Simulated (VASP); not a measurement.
# NiPS3 with PBEsol + D3(BJ) + U: from relaxation to properties, part 3 of 8

What structure and properties does PBEsol + D3(BJ) + U give NiPS3, and how near are they to the measured ones? Left out of this account: 1 further run (relaxation: it shows nothing beyond the runs told). The start is a computed cell from the Materials Project.

VASP 6.6.1; PBEsol with D3(BJ), DFT+U (Ni d 4 eV), spin-polarised from a ferromagnetic start; plane waves and PAW (Ni, P, S).

Still holding for the runs below: The magnetic state follows from one typed start and may not be the lowest. Experiment finds antiferromagnetic order in this phase (below 156 K, arxiv:2004.05403), so this ferromagnetic run describes another state. The valence top and the conduction bottom belong to opposite spins.

So far, gap on the k-mesh (eV): step 2 (relaxing cell and atoms (PBEsol + D3(BJ) + U)) 0.676.

## (3) Second relaxation

A relaxation keeps the plane waves of the cell it began with, so it is repeated from the new cell, on a basis made for it.

INCAR reads:

```
SYSTEM = NiPS3
PREC = Accurate
ENCUT = 400
EDIFF = 1E-06
NELM = 100
ISMEAR = 0
SIGMA = 0.05
LREAL = .FALSE.
ALGO = Normal
GGA = PS
IVDW = 12
NBANDS = 48
ISPIN = 2
MAGMOM = 1 1 0 0 0 0 0 0 0 0
LDAU = .TRUE.
LDAUTYPE = 2
LDAUL = 2 -1 -1
LDAUU = 4 0 0
LDAUJ = 0 0 0
LDAUPRINT = 1
LASPH = .TRUE.
LMAXMIX = 4
LORBIT = 11
LWAVE = .FALSE.
LCHARG = .FALSE.
KPAR = 8
IBRION = 2
NSW = 60
ISIF = 3
EDIFFG = -0.01
```

POSCAR reads:

```
NiPS3
1.0
    2.8455955645     -4.9282173603     -0.0016828978
    2.8455955645      4.9282173603     -0.0016828978
   -1.8878334336      0.0000000000      6.0229634110
Ni P S
2 2 6
Direct
    0.3329483198      0.6670516802      0.0000000000
    0.6670516802      0.3329483198      0.0000000000
    0.0610074300      0.0610074300      0.1790558962
    0.9389925700      0.9389925700      0.8209441038
    0.0842750551      0.4338473891      0.2520101289
    0.5661526109      0.9157249449      0.7479898711
    0.2645260399      0.2645260399      0.7476977365
    0.7354739601      0.7354739601      0.2523022635
    0.4338473891      0.0842750551      0.2520101289
    0.9157249449      0.5661526109      0.7479898711
```

KPOINTS reads:

```
Automatic mesh
0
Gamma
5 5 4
0 0 0
```

Potentials, in the order of the species: Ni, P and S (PBE family, release 64).

Command:

```
$ mpirun -np 8 vasp_std
```

What it wrote:

```text
[banner, memory and clock lines left out]
running    8 mpi-ranks, on    1 nodes
 distrk:  each k-point on    1 cores,    8 groups
 distr:  one band on    1 cores,    1 groups

 POSCAR found type information on POSCAR NiP S
 POSCAR found :  3 types and      10 ions
 [... a notice as in an earlier step ...]

 [... a notice as in an earlier step ...]

 LDA part: xc-table for (Slater+PW92), standard interpolation
 POSCAR, INCAR and KPOINTS ok, starting setup
 FFT: planning ... GRIDC
 FFT: planning ... GRID_SOFT
 FFT: planning ... GRID
 WAVECAR not read
 entering main loop
       N       E                     dE             d eps       ncg     rms          rms(c)
DAV:   1     0.444114734107E+03    0.44411E+03   -0.23694E+04  6336   0.110E+03
DAV:   2     0.496193553945E+01   -0.43915E+03   -0.41066E+03  6824   0.279E+02
DAV:   3    -0.474233676941E+02   -0.52385E+02   -0.50421E+02  7888   0.108E+02
DAV:   4    -0.492913749894E+02   -0.18680E+01   -0.18545E+01  7760   0.219E+01
DAV:   5    -0.493508164430E+02   -0.59441E-01   -0.59409E-01  8272   0.390E+00    0.303E+01
DAV:   6    -0.500328738787E+02   -0.68206E+00   -0.25976E+01  8040   0.780E+01    0.259E+01
DAV:   7    -0.488174249434E+02    0.12154E+01   -0.10097E+01  7808   0.614E+01    0.139E+01
DAV:   8    -0.494075403725E+02   -0.59012E+00   -0.16451E+00  9584   0.834E+00    0.654E+00
DAV:   9    -0.491495183394E+02    0.25802E+00   -0.62385E-01  8232   0.173E+01    0.155E+00
DAV:  10    -0.491808137248E+02   -0.31295E-01   -0.32804E-01  8792   0.356E+00    0.973E-01
DAV:  11    -0.491783274958E+02    0.24862E-02   -0.38490E-02  8928   0.253E+00    0.504E-01
DAV:  12    -0.491789424889E+02   -0.61499E-03   -0.52928E-03  8912   0.733E-01    0.233E-01
DAV:  13    -0.491793029901E+02   -0.36050E-03   -0.59126E-04  9608   0.255E-01    0.112E-01
DAV:  14    -0.491794529020E+02   -0.14991E-03   -0.27407E-04  8864   0.995E-02    0.638E-02
DAV:  15    -0.491794926181E+02   -0.39716E-04   -0.50818E-05  9144   0.146E-01    0.183E-02
DAV:  16    -0.491794987529E+02   -0.61347E-05   -0.34604E-05  7864   0.321E-02    0.107E-02
DAV:  17    -0.491794996223E+02   -0.86943E-06   -0.13189E-06  5376   0.821E-03
   1 F= -.52088892E+02 E0= -.52088892E+02  d E =-.520889E+02  mag=     3.9999
 curvature:   0.00 expect dE= 0.000E+00 dE for cont linesearch  0.000E+00
 trial: gam= 0.00000 g(F)=  0.146E-04 g(S)=  0.159E-03 ort = 0.000E+00 (trialstep = 0.100E+01)
 search vector abs. value=  0.174E-03
 bond charge predicted
       N       E                     dE             d eps       ncg     rms          rms(c)
DAV:   1    -0.491765134935E+02    0.29853E-02   -0.15799E-02  7560   0.121E+00    0.252E-01
DAV:   2    -0.491761062036E+02    0.40729E-03   -0.71256E-03  7480   0.170E+00    0.318E-01
DAV:   3    -0.491757226024E+02    0.38360E-03   -0.12772E-03  7600   0.853E-01    0.780E-02
DAV:   4    -0.491756732557E+02    0.49347E-04   -0.32633E-04  9608   0.254E-01    0.488E-02
DAV:   5    -0.491756556424E+02    0.17613E-04   -0.16052E-04  8448   0.114E-01    0.247E-02
DAV:   6    -0.491756533658E+02    0.22766E-05   -0.83396E-06  8640   0.436E-02    0.147E-02
DAV:   7    -0.491756549321E+02   -0.15663E-05   -0.60865E-06  6528   0.173E-02    0.675E-03
DAV:   8    -0.491756552830E+02   -0.35089E-06   -0.45236E-07  4160   0.746E-03
   2 F= -.52088962E+02 E0= -.52088962E+02  d E =-.696185E-04  mag=     4.0000
[... from here on, the cycles between the ionic steps are left out ...]
   3 F= -.52088965E+02 E0= -.52088965E+02  d E =-.727740E-04  mag=     4.0000
   4 F= -.52088959E+02 E0= -.52088959E+02  d E =-.669358E-04  mag=     4.0000
   5 F= -.52088963E+02 E0= -.52088963E+02  d E =-.712445E-04  mag=     4.0000
   6 F= -.52088965E+02 E0= -.52088965E+02  d E =-.732968E-04  mag=     4.0000
   7 F= -.52088963E+02 E0= -.52088963E+02  d E =-.713681E-04  mag=     4.0000
   8 F= -.52089026E+02 E0= -.52089026E+02  d E =-.625330E-04  mag=     4.0000
   9 F= -.52089074E+02 E0= -.52089074E+02  d E =-.110444E-03  mag=     4.0000
  10 F= -.52089099E+02 E0= -.52089099E+02  d E =-.247233E-04  mag=     4.0000
  11 F= -.52089124E+02 E0= -.52089124E+02  d E =-.501962E-04  mag=     4.0000
  12 F= -.52089123E+02 E0= -.52089123E+02  d E =-.494164E-04  mag=     4.0000
  13 F= -.52089114E+02 E0= -.52089114E+02  d E =-.405771E-04  mag=     4.0000
  14 F= -.52089121E+02 E0= -.52089121E+02  d E =-.473825E-04  mag=     4.0000
  15 F= -.52089122E+02 E0= -.52089122E+02  d E =-.484126E-04  mag=     4.0000
  16 F= -.52089130E+02 E0= -.52089130E+02  d E =-.734897E-05  mag=     4.0000
 ZBRENT: can't locate minimum, use default step
 trial-energy change:   -0.000007  1 .order   -0.000007   -0.000007   -0.000008
 step:   0.9102(harm=  0.9102)  dis= 0.00037  next Energy=   -52.089153 (dE=-0.311E-04)
 bond charge predicted
       N       E                     dE             d eps       ncg     rms          rms(c)
DAV:   1    -0.491717598598E+02   -0.60101E-03   -0.99806E-04  8032   0.213E-01    0.456E-02
DAV:   2    -0.491717468078E+02    0.13052E-04   -0.22687E-04  7880   0.261E-01    0.506E-02
DAV:   3    -0.491717348911E+02    0.11917E-04   -0.45009E-05  7824   0.149E-01    0.156E-02
DAV:   4    -0.491717332691E+02    0.16220E-05   -0.15487E-05  9560   0.369E-02    0.108E-02
DAV:   5    -0.491717319040E+02    0.13651E-05   -0.55121E-06  6544   0.329E-02    0.463E-03
DAV:   6    -0.491717315211E+02    0.38291E-06   -0.51289E-07  3704   0.560E-03
  17 F= -.52089141E+02 E0= -.52089141E+02  d E =-.191091E-04  mag=     4.0000
 curvature:  -0.73 expect dE=-0.141E-04 dE for cont linesearch -0.295E-06
 trial: gam= 0.35343 g(F)=  0.959E-05 g(S)=  0.957E-05 ort = 0.373E-05 (trialstep = 0.364E+00)
 search vector abs. value=  0.261E-04
 reached required accuracy - stopping structural energy minimisation
```

The job ended after 4.3 min (8 MPI ranks of Intel Xeon 6975P-C (Granite Rapids), shared host; peak memory 4.2 GiB; 34 min of CPU time).

From OUTCAR (step 3):

```text
  LATTYP: Found a base centered monoclinic cell.
 ALAT       =     5.6911921243
 B/A-ratio  =     1.7318752390
 C/A-ratio  =     1.1090635601
 COS(beta)  =    -0.2996557246

The static configuration has the point symmetry C_2h.

 Found     33 irreducible k-points:

   dimension x,y,z NGX =    40 NGY =   40 NGZ =   42
   dimension x,y,z NGXF=    80 NGYF=   80 NGZF=   84

   ENCUT  =  400.0 eV  29.40 Ry    5.42 a.u.   9.28  9.28 10.29*2*pi/ulx,y,z

   NELECT =      66.0000    total number of electrons

 Edisp (eV)   -2.91797

atom =   1  type =  1  l = 2

 onsite density matrix

spin component  1

  0.9648  0.0216  0.0000 -0.0000 -0.0000
  0.0216  0.9870 -0.0000 -0.0000 -0.0000
  0.0000 -0.0000  0.9591 -0.0000 -0.0001
 -0.0000 -0.0000 -0.0000  0.9872 -0.0216
 -0.0000 -0.0000 -0.0001 -0.0216  0.9648

spin component  2

  0.7619 -0.2826  0.0000  0.0000  0.0000
 -0.2826  0.4993  0.0000  0.0000  0.0000
  0.0000  0.0000  0.9521 -0.0004  0.0001
  0.0000  0.0000 -0.0004  0.5039  0.2798
  0.0000  0.0000  0.0001  0.2798  0.7638

 occupancies and eigenvectors

  o =  0.3190  v =  0.0000  0.0000  0.0000  0.0000  0.0000  0.5379  0.8430 -0.0000 -0.0000 -0.0000      0.0000  0.0000  0.0000  0.0000  0.0000  0.0000  0.0000  0.0000  0.0000  0.0000
  o =  0.3253  v =  0.0000  0.0000  0.0000  0.0000  0.0000  0.0000 -0.0000 -0.0006 -0.8429  0.5380      0.0000  0.0000  0.0000  0.0000  0.0000  0.0000  0.0000  0.0000  0.0000  0.0000
  o =  0.9422  v =  0.0000  0.0000  0.0000  0.0000  0.0000 -0.8430  0.5379 -0.0000 -0.0000 -0.0000      0.0000  0.0000  0.0000  0.0000  0.0000  0.0000  0.0000  0.0000  0.0000  0.0000
  o =  0.9423  v =  0.0000  0.0000  0.0000  0.0000  0.0000  0.0000 -0.0000 -0.0094 -0.5380 -0.8429      0.0000  0.0000  0.0000  0.0000  0.0000  0.0000  0.0000  0.0000  0.0000  0.0000
  o =  0.9516  v = -0.8536  0.5210  0.0000 -0.0000 -0.0000  0.0000  0.0000  0.0000  0.0000  0.0000      0.0000  0.0000  0.0000  0.0000  0.0000  0.0000  0.0000  0.0000  0.0000  0.0000
  o =  0.9516  v =  0.0000  0.0000  0.0096  0.5191  0.8547  0.0000  0.0000  0.0000  0.0000  0.0000      0.0000  0.0000  0.0000  0.0000  0.0000  0.0000  0.0000  0.0000  0.0000  0.0000
  o =  0.9521  v =  0.0000  0.0000  0.0000  0.0000  0.0000  0.0000  0.0000  1.0000 -0.0056 -0.0076      0.0000  0.0000  0.0000  0.0000  0.0000  0.0000  0.0000  0.0000  0.0000  0.0000
  o =  0.9591  v =  0.0000 -0.0000  1.0000 -0.0051 -0.0081  0.0000  0.0000  0.0000  0.0000  0.0000      0.0000  0.0000  0.0000  0.0000  0.0000  0.0000  0.0000  0.0000  0.0000  0.0000
  o =  1.0002  v = -0.5210 -0.8536 -0.0000  0.0000  0.0000  0.0000  0.0000  0.0000  0.0000  0.0000      0.0000  0.0000  0.0000  0.0000  0.0000  0.0000  0.0000  0.0000  0.0000  0.0000
  o =  1.0004  v =  0.0000 -0.0000 -0.0001 -0.8547  0.5191  0.0000  0.0000  0.0000  0.0000  0.0000      0.0000  0.0000  0.0000  0.0000  0.0000  0.0000  0.0000  0.0000  0.0000  0.0000

atom =   2  type =  1  l = 2

 onsite density matrix

spin component  1

spin component  2

 occupancies and eigenvectors

 E-fermi :   6.4854

 spin component 1
 k-point     1 :       0.0000    0.0000    0.0000
  band No.  band energies     occupation
    ...
     31       4.8451      1.00000
     32       5.1207      1.00000
     33       5.2505      1.00000
     34       5.8837      1.00000
     35       5.9502      1.00000
     36       8.7634      0.00000
     37       8.9967      0.00000
     38       9.2450      0.00000
     39       9.5426      0.00000
     40      10.1497      0.00000
    ...

 k-point     2 :       0.2000    0.0000   -0.0000
  band No.  band energies     occupation
    ...
     31       4.7189      1.00000
     32       5.1325      1.00000
     33       5.1699      1.00000
     34       5.3817      1.00000
     35       5.7270      1.00000
     36       9.0472      0.00000
     37       9.1822      0.00000
     38       9.5969      0.00000
     39       9.6574      0.00000
     40      10.0984      0.00000
    ...

 k-point     3 :       0.4000    0.0000   -0.0000
  band No.  band energies     occupation
    ...
     31       4.6467      1.00000
     32       4.9232      1.00000
     33       5.2953      1.00000
     34       5.5533      1.00000
     35       5.7908      1.00000
     36       8.7748      0.00000
     37       8.9341      0.00000
     38       9.3429      0.00000
     39       9.8145      0.00000
     40      10.1408      0.00000
    ...

 k-point     4 :       0.2000    0.2000   -0.0000
  band No.  band energies     occupation
    ...
     31       4.5329      1.00000
     32       5.0168      1.00000
     33       5.3453      1.00000
     34       5.4276      1.00000
     35       5.7006      1.00000
     36       8.5862      0.00000
     37       8.8663      0.00000
     38       9.5128      0.00000
     39       9.8212      0.00000
     40      10.1874      0.00000
    ...

 Edisp (eV)   -2.91741

  Total      -0.02964    -0.02876    -0.01628     0.00000     0.00000    -0.00258
  in kB      -0.28187    -0.27358    -0.15484     0.00000     0.00000    -0.02459
  external pressure =       -0.24 kB  Pullay stress =        0.00 kB

  energy-cutoff  :      400.00
  volume of cell :      168.45
      direct lattice vectors                 reciprocal lattice vectors
     2.845368512 -4.927406308 -0.002877534     0.175780079 -0.101473264  0.055290550
     2.845368512  4.927406308 -0.002877534     0.175780079  0.101473264  0.055290550
    -1.890206269  0.000000000  6.009356176     0.000168342  0.000000000  0.166460128

 POSITION                                       TOTAL-FORCE (eV/Angst)
 -----------------------------------------------------------------------------------
      2.84537      1.64638     -0.00288        -0.000000      0.000274     -0.000000
      2.84537     -1.64638     -0.00288        -0.000000     -0.000274      0.000000
      0.00987      0.00000      1.07800         0.001931      0.000000     -0.005351
      3.79066      0.00000      4.92560        -0.001931      0.000000      0.005351
      0.99939      1.72286      1.51570         0.001919     -0.001651      0.002830
      2.80114      1.72286      4.48790        -0.001919     -0.001651     -0.002830
      0.09101      0.00000      4.48916        -0.005399      0.000000     -0.002988
      3.70952      0.00000      1.51444         0.005399      0.000000      0.002988
      0.99939     -1.72286      1.51570         0.001919      0.001651      0.002830
      2.80114     -1.72286      4.48790        -0.001919      0.001651     -0.002830
 -----------------------------------------------------------------------------------
    total drift:                                0.000000      0.000000     -0.000000

  FREE ENERGIE OF THE ION-ELECTRON SYSTEM (eV)
  ---------------------------------------------------
  free  energy   TOTEN  =       -52.0891413413 eV

  energy  without entropy=      -52.0891413413  energy(sigma->0) =      -52.08914134

 total charge
# of ion       s       p       d       tot
------------------------------------------
    1        0.389   0.458   8.317   9.164
    2        0.389   0.458   8.317   9.164
    3        0.994   1.445   0.000   2.439
    4        0.994   1.445   0.000   2.439
    5        1.357   2.342   0.000   3.698
    6        1.357   2.342   0.000   3.698
    7        1.354   2.345   0.000   3.699
    8        1.354   2.345   0.000   3.699
    9        1.357   2.342   0.000   3.698
   10        1.357   2.342   0.000   3.698
--------------------------------------------------
tot         10.901  17.861  16.634  45.396

 magnetization (x)
# of ion       s       p       d       tot
------------------------------------------
    1        0.002   0.002   1.382   1.386
    2        0.002   0.002   1.382   1.386
    3        0.001   0.010   0.000   0.011
    4        0.001   0.010   0.000   0.011
    5        0.011   0.106   0.000   0.117
    6        0.011   0.106   0.000   0.117
    7        0.012   0.106   0.000   0.118
    8        0.012   0.106   0.000   0.118
    9        0.011   0.106   0.000   0.117
   10        0.011   0.106   0.000   0.117
--------------------------------------------------
tot          0.077   0.659   2.764   3.500

[... 3 parts as in an earlier step ...]

[... 11 further parts left out ...]
```

CONTCAR:

```
NiPS3
   1.00000000000000
     2.8453685117079979   -4.9274063084953150   -0.0028775338640159
     2.8453685117079979    4.9274063084953150   -0.0028775338640159
    -1.8902062691642618    0.0000000000000000    6.0093561760338101
  Ni              P               S
     2     2     6
Direct
     0.3329366591477529    0.6670633408522473    0.0000000000000000
     0.6670633408522473    0.3329366591477529    0.0000000000000000
     0.0613380311705403    0.0613380311705403    0.1794464305582510
     0.9386619688294598    0.9386619688294598    0.8205535694417490
     0.0846527376969286    0.4343018922218536    0.2524713707726967
     0.5656981077781464    0.9153472623030715    0.7475286292273035
     0.2642063195039571    0.2642063195039571    0.7472822921572179
     0.7357936804960428    0.7357936804960428    0.2527177078427822
     0.4343018922218536    0.0846527376969286    0.2524713707726967
     0.9153472623030715    0.5656981077781464    0.7475286292273035
```

The steps of the relaxation:

| step | energy less that of the first step (eV) | largest force (eV/Å) | pressure (GPa) | volume (Å³) |
| --- | --- | --- | --- | --- |
| 1 | 0.0000 | 0.0081 | -0.09 | 168.90 |
| 2 | -0.0001 | 0.0200 | 0.03 | 168.67 |
| 3 | -0.0001 | 0.0163 | 0.07 | 168.70 |
| 4 | -0.0001 | 0.0101 | -0.02 | 168.77 |
| 5 | -0.0001 | 0.0120 | -0.05 | 168.74 |
| 6 | -0.0001 | 0.0143 | -0.03 | 168.72 |
| 7 | -0.0001 | 0.0151 | 0.03 | 168.71 |
| 8 | -0.0001 | 0.0182 | 0.01 | 168.65 |
| 9 | -0.0002 | 0.0247 | -0.06 | 168.54 |
| 10 | -0.0002 | 0.0172 | -0.03 | 168.49 |
| 11 | -0.0002 | 0.0112 | 0.05 | 168.38 |
| 12 | -0.0002 | 0.0121 | 0.04 | 168.41 |
| 13 | -0.0002 | 0.0125 | -0.02 | 168.45 |
| 14 | -0.0002 | 0.0116 | -0.05 | 168.42 |
| 15 | -0.0002 | 0.0108 | 0.01 | 168.41 |
| 16 | -0.0002 | 0.0101 | 0.01 | 168.42 |
| 17 | -0.0002 | 0.0062 | -0.02 | 168.45 |

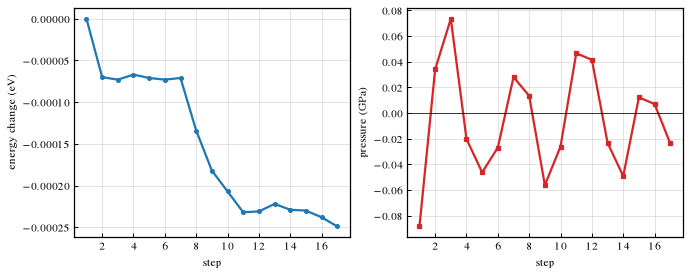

Energy and pressure along the relaxation.

| cell as run | before | after | change |
| --- | --- | --- | --- |
| a (Å) | 5.691 | 5.690 | -0.0 % |
| b (Å) | 5.691 | 5.690 | -0.0 % |
| c (Å) | 6.312 | 6.300 | -0.2 % |
| α (°) | 98.62 | 98.66 | +0.0 % |
| β (°) | 98.62 | 98.66 | +0.0 % |
| volume (Å³/atom) | 16.89 | 16.85 | -0.3 % |

The relaxed structure:

```xyz
10
Lattice="2.8454 -4.9274 -0.0029 2.8454 4.9274 -0.0029 -1.8902 0.0000 6.0094" Properties=species:S:1:pos:R:3 pbc="T T T"
Ni    2.8454    1.6464   -0.0029
Ni    2.8454   -1.6464   -0.0029
P     0.0099    0.0000    1.0780
P     3.7907    0.0000    4.9256
S     0.9994    1.7229    1.5157
S     2.8011    1.7229    4.4879
S     0.0910    0.0000    4.4892
S     3.7095    0.0000    1.5144
S     0.9994   -1.7229    1.5157
S     2.8011   -1.7229    4.4879
```

This step gave:

| Quantity | Value |
| --- | --- |
| free energy (TOTEN) | -52.0891 eV |
| Fermi energy | 6.485 eV |
| pressure | -0.02368 GPa |
| least direct gap on the k-mesh, within one spin | 1.802 eV |
| SCF cycles over all ionic steps | 96 |
| gap on the k-mesh | 0.6728 eV |

It ends with a largest force of 0.006 eV/Å and a pressure of -0.02 GPa.

(Part 3 of 8 ends here.)

[Lines on the potential files, build, host, timing and source positions are cut from VASP's logs without a mark.]

[Logs are printed without paths, hosts, clocks, repeated set-up lines and the standing remarks that a program may print on its own settings, such as how far it seeks lower states.]

[Hosts, paths, dates, database ids (printed as entryN), source tags and the programs' standing remarks are cut or masked in the printed files.]

[A measured line is paired with the nearest computed mode of its activity, which favours agreement.]

[In band tables of VASP the shares of atoms and orbitals are scaled to a sum of 1 inside the atoms' spheres.]
